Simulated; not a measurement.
# TaSi₂: density of states, r²SCAN, RPBE and LDA

TaSi₂, hexagonal, space group P6₂22 (No. 180), with a = 4.780 Å and c = 6.564 Å. The same cell was run with r²SCAN, RPBE and LDA. Each set counts from its own Fermi level. Curves are smoothed (Gaussian, σ = 0.1 eV).

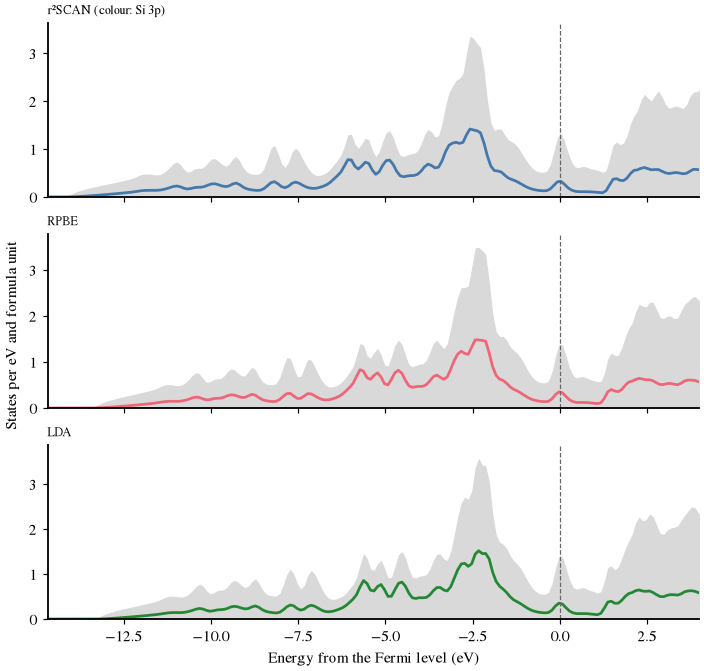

Means are taken over the group of filled bands that holds most of a shell.

| level | states at the Fermi level (per eV and formula unit) | mean energy of filled Si 3p (eV) | mean energy of filled Ta 5d (eV) |
| --- | --- | --- | --- |
| r²SCAN | 1.5 | −4.91 | −3.59 |
| RPBE | 1.6 | −4.59 | −3.36 |
| LDA | 1.6 | −4.51 | −3.31 |

Counted from the Fermi level, the filled Si 3p states lie at −4.51 eV on average with LDA and at −4.91 eV with r²SCAN.

Spin–orbit coupling is left out; with Ta it would split and shift some states.

Unless a measurement is named, the values are calculated.

Measured cost of the runs behind these results (SCF, bands and DOS, TaSi2, 9 atoms, k-mesh 12×12×6, dense mesh 12×12×8), all on 2 threads of Arm Neoverse V2, shared host:

| level | cutoff | wall time |
| --- | --- | --- |
| r2SCAN | 500 eV | 2.6 min |
| RPBE | 420 eV | 87 s |
| LDA | 420 eV | 85 s |
